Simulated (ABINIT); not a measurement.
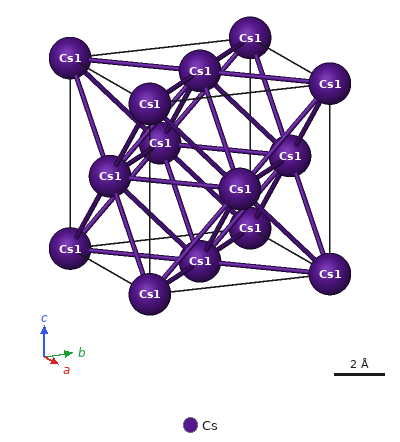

Figure 1. The structure (ball-and-stick view of the cell 4 times as large as that of the calculation, set on its symmetry axes, seen slightly off an axis; atoms are numbered from 1 in the order of the input). An atom can appear more than once, as a periodic image. Near neighbours in the periodic cell (some may lie outside the picture): Cs has 12 Cs at 5.58 Å.

# Run report: Cs, optical-spectrum calculation (part 1 of 2)

System: Cs (Fm-3m, 1 atom in the cell).
Method: Kohn-Sham DFT of a periodic cell, LDA, PseudoDojo NC SR LDA v0.4.1 standard, no spin polarisation (ABINIT 10.8.3).

The structure derives from a Materials Project entry.

### The input
```
# Datasets
ndtset 3

# Pseudopotentials
pp_dirpath "./"
pseudos "Cs.upf"

# Structure
acell 5.5837899523 5.5837899523 5.5837899523 Angstrom
rprim
     0.0000000000     0.7071067812     0.7071067812
     0.7071067812     0.0000000000     0.7071067812
     0.7071067812     0.7071067812     0.0000000000
ntypat 1
znucl 55
natom 1
typat 1
xred
            0.0            0.0            0.0

# Plane-wave basis
ecut 489.804952 eV

# k points
ngkpt 6 6 6
nshiftk 4
shiftk
     0.5000000000     0.5000000000     0.5000000000
     0.5000000000     0.0000000000     0.0000000000
     0.0000000000     0.5000000000     0.0000000000
     0.0000000000     0.0000000000     0.5000000000
istwfk *1

# Exchange and correlation
ixc 7

# Bands and occupations
occopt 3
tsmear 0.00367493

# SCF cycle
nstep 80

# Output
iomode 3
prteig 0
prtebands 0

# Dataset 1: ground state
nband1 9
tolvrs1 1.0e-12
prtden1 1
prtwf1 0
kptopt1 1

# Dataset 2: empty bands at fixed density
iscf2 -3
getden2 1
nband2 16
nbdbuf2 4
tolwfr2 1.0e-12
nstep2 120
prtden2 0
kptopt2 1

# Dataset 3: wave functions and velocity matrix elements in the full zone
optdriver3 8
wfk_task3 "wfk_optics_fullbz"
getwfk3 2
nband3 12
kptopt3 1
prtevk3 1
inclvkb3 2
```

### File optic.abi
```
&FILES
 ddkfile_1 = 'runo_DS3_1_EVK.nc',
 ddkfile_2 = 'runo_DS3_2_EVK.nc',
 ddkfile_3 = 'runo_DS3_3_EVK.nc',
 wfkfile = 'runo_DS3_WFK.nc'
/
&PARAMETERS
 broadening = 0.005512,
 domega = 0.002,
 maxomega = 0.8,
 scissor = 0.000000,
 tolerance = 0.002
/
&COMPUTATIONS
 num_lin_comp = 1,
 lin_comp = 11,
 num_nonlin_comp = 0
/
```

Machine: 1 thread of Arm Neoverse V2, 112 GiB of memory available, shared host.

Run as:
```bash
abinit run.abi > log 2>&1
optic optic.abi > optic.log 2>&1
```

### What the program printed
```
.Version 10.8.3 of ABINIT
 DATASET    1 : space group Fm -3 m (#225); Bravais cF (face-center cubic)
================================================================================
 Values of the parameters that define the memory need for DATASET  1.
     intxc =       0    ionmov =       0      iscf =       7    lmnmax =       8
     lnmax =       8     mgfft =      45  mpssoang =       4    mqgrid =    3001
     natom =       1  nloc_mem =       1    nspden =       1   nspinor =       1
    nsppol =       1      nsym =      48    n1xccc =    2501    ntypat =       1
    occopt =       3   xclevel =       1
       mpw =        3045          nfft =       91125          nkpt =          28
================================================================================
================================================================================

 DATASET    2 : space group Fm -3 m (#225); Bravais cF (face-center cubic)
================================================================================
 Values of the parameters that define the memory need for DATASET  2.
     intxc =       0    ionmov =       0      iscf =      -3    lmnmax =       8
     lnmax =       8     mgfft =      45  mpssoang =       4    mqgrid =    3001
     natom =       1  nloc_mem =       1    nspden =       1   nspinor =       1
    nsppol =       1      nsym =      48    n1xccc =    2501    ntypat =       1
    occopt =       3   xclevel =       1
       mpw =        3045          nfft =       91125          nkpt =          28
================================================================================
================================================================================

 DATASET    3 : space group Fm -3 m (#225); Bravais cF (face-center cubic)
================================================================================
 Values of the parameters that define the memory need for DATASET  3.
     intxc =       0    ionmov =       0      iscf =       7    lmnmax =       8
     lnmax =       8     mgfft =      45  mpssoang =       4    mqgrid =    3001
     natom =       1  nloc_mem =       1    nspden =       1   nspinor =       1
    nsppol =       1      nsym =      48    n1xccc =    2501    ntypat =       1
    occopt =       3   xclevel =       1
       mpw =        3045          nfft =       91125          nkpt =          28
================================================================================
================================================================================

--------------------------------------------------------------------------------
------------- Echo of variables that govern the present computation ------------
--------------------------------------------------------------------------------
 -outvars: echo values of preprocessed input variables --------
            acell      1.0551833754E+01  1.0551833754E+01  1.0551833754E+01 Bohr
              amu      1.32905430E+02
             ecut      1.80000000E+01 Hartree
           getden1          0
           getden2          1
           getden3          0
           getwfk1          0
           getwfk2          0
           getwfk3          2
             iscf1          7
             iscf2         -3
             iscf3          7
              ixc           7
           jdtset        1    2    3
         kptrlatt        6   -6    6     -6    6    6     -6   -6    6
          kptrlen      8.95352784E+01
            natom           1
            nband1          9
            nband2         16
            nband3         12
           nbdbuf1          0
           nbdbuf2          4
           nbdbuf3          0
           ndtset           3
            ngfft          45      45      45
             nkpt          28
            nstep1         80
            nstep2        120
            nstep3         80
             nsym          48
           ntypat           1
           occopt           3
        optdriver1          0
        optdriver2          0
        optdriver3          8
           prtden1          1
           prtden2          0
           prtden3          1
        prtebands           0
           prteig           0
           prtevk1          0
           prtevk2          0
           prtevk3          1
            prtwf1          0
            prtwf2          1
            prtwf3          1
            rprim      0.0000000000E+00  7.0710678120E-01  7.0710678120E-01
                       7.0710678120E-01  0.0000000000E+00  7.0710678120E-01
                       7.0710678120E-01  7.0710678120E-01  0.0000000000E+00
           shiftk      5.00000000E-01  5.00000000E-01  5.00000000E-01
          spgroup         225
           tolvrs1     1.00000000E-12
           tolvrs2     0.00000000E+00
           tolvrs3     0.00000000E+00
           tolwfr1     0.00000000E+00
           tolwfr2     1.00000000E-12
           tolwfr3     0.00000000E+00
           tsmear      3.67493000E-03 Hartree
            typat      1
         wfk_task1          0
         wfk_task2          0
         wfk_task3          7
            znucl       55.00000

================================================================================

 chkinp: Checking input parameters for consistency, jdtset=   1.

 chkinp: Checking input parameters for consistency, jdtset=   2.

 chkinp: Checking input parameters for consistency, jdtset=   3.

================================================================================
== DATASET  1 ==================================================================

--- !DatasetInfo
iteration_state: {dtset: 1, }
dimensions: {natom: 1, nkpt: 28, mband: 9, nsppol: 1, nspinor: 1, nspden: 1, mpw: 3045, }
cutoff_energies: {ecut:  18.0, pawecutdg:  -1.0, }
electrons: {nelect:   9.00000000E+00, charge:   0.00000000E+00, occopt:   3.00000000E+00, tsmear:   3.67493000E-03, }
meta: {optdriver: 0, ionmov: 0, optcell: 0, iscf: 7, paral_kgb: 0, }
...

 Exchange-correlation functional for the present dataset will be:
  LDA: Perdew-Wang 92 LSD fit to Ceperley-Alder data - ixc=7
  J.P.Perdew and Y.Wang, PRB 45, 13244 (1992)

 Real(R)+Recip(G) space primitive vectors, cartesian coordinates (Bohr,Bohr^-1):
 R(1)=  0.0000000  7.4612732  7.4612732  G(1)= -0.0670127  0.0670127  0.0670127
 R(2)=  7.4612732  0.0000000  7.4612732  G(2)=  0.0670127 -0.0670127  0.0670127
 R(3)=  7.4612732  7.4612732  0.0000000  G(3)=  0.0670127  0.0670127 -0.0670127
 Unit cell volume ucvol=  8.3074708E+02 bohr^3
 Angles (23,13,12)=  6.00000000E+01  6.00000000E+01  6.00000000E+01 degrees

 getcut: wavevector=  0.0000  0.0000  0.0000  ngfft=  45  45  45
         ecut(hartree)=     18.000   => boxcut(ratio)=   2.18335

--- Pseudopotential description ------------------------------------------------
- pspini: atom type   1  psp file is ./Cs.upf
  55.00000   9.00000  201201                  znucl, zion, pspdat
12 -1012 3 -1 2328                            pspcod,pspxc,lmax,lloc,mmax
     nproj     2     2     2     2

   1.95185284E+02                                ecore*ucvol(ha*bohr**3)
--------------------------------------------------------------------------------

================================================================================

--- !BeginCycle
iteration_state: {dtset: 1, }
solver: {iscf: 7, nstep: 80, nline: 4, wfoptalg: 0, }
tolerances: {tolvrs: 1.00E-12, }
...

     iter   Etot(hartree)      deltaE(h)  residm     vres2
 ETOT  1  -23.434117625699    -2.343E+01 1.485E-02 4.294E-01
 ETOT  2  -23.437352144125    -3.235E-03 4.396E-04 2.165E-02
 ETOT  3  -23.437353470668    -1.327E-06 1.381E-04 1.068E-03
 ETOT  4  -23.437353541776    -7.111E-08 4.035E-05 1.089E-04
 ETOT  5  -23.437353545248    -3.472E-09 1.043E-05 5.804E-06
 ETOT  6  -23.437353545683    -4.349E-10 7.621E-06 1.813E-07
 ETOT  7  -23.437353545689    -6.594E-12 2.163E-06 3.229E-09
 ETOT  8  -23.437353545691    -1.563E-12 1.526E-06 5.898E-10
 ETOT  9  -23.437353545691    -1.030E-13 8.739E-07 7.480E-11
 ETOT 10  -23.437353545692    -5.009E-13 7.120E-07 2.582E-13

 At SCF step   10       vres2   =  2.58E-13 < tolvrs=  1.00E-12 =>converged.

 Cartesian components of stress tensor (hartree/bohr^3)
  sigma(1 1)=  1.39904917E-05  sigma(3 2)=  0.00000000E+00
  sigma(2 2)=  1.39904917E-05  sigma(3 1)=  0.00000000E+00
  sigma(3 3)=  1.39904917E-05  sigma(2 1)=  0.00000000E+00
```
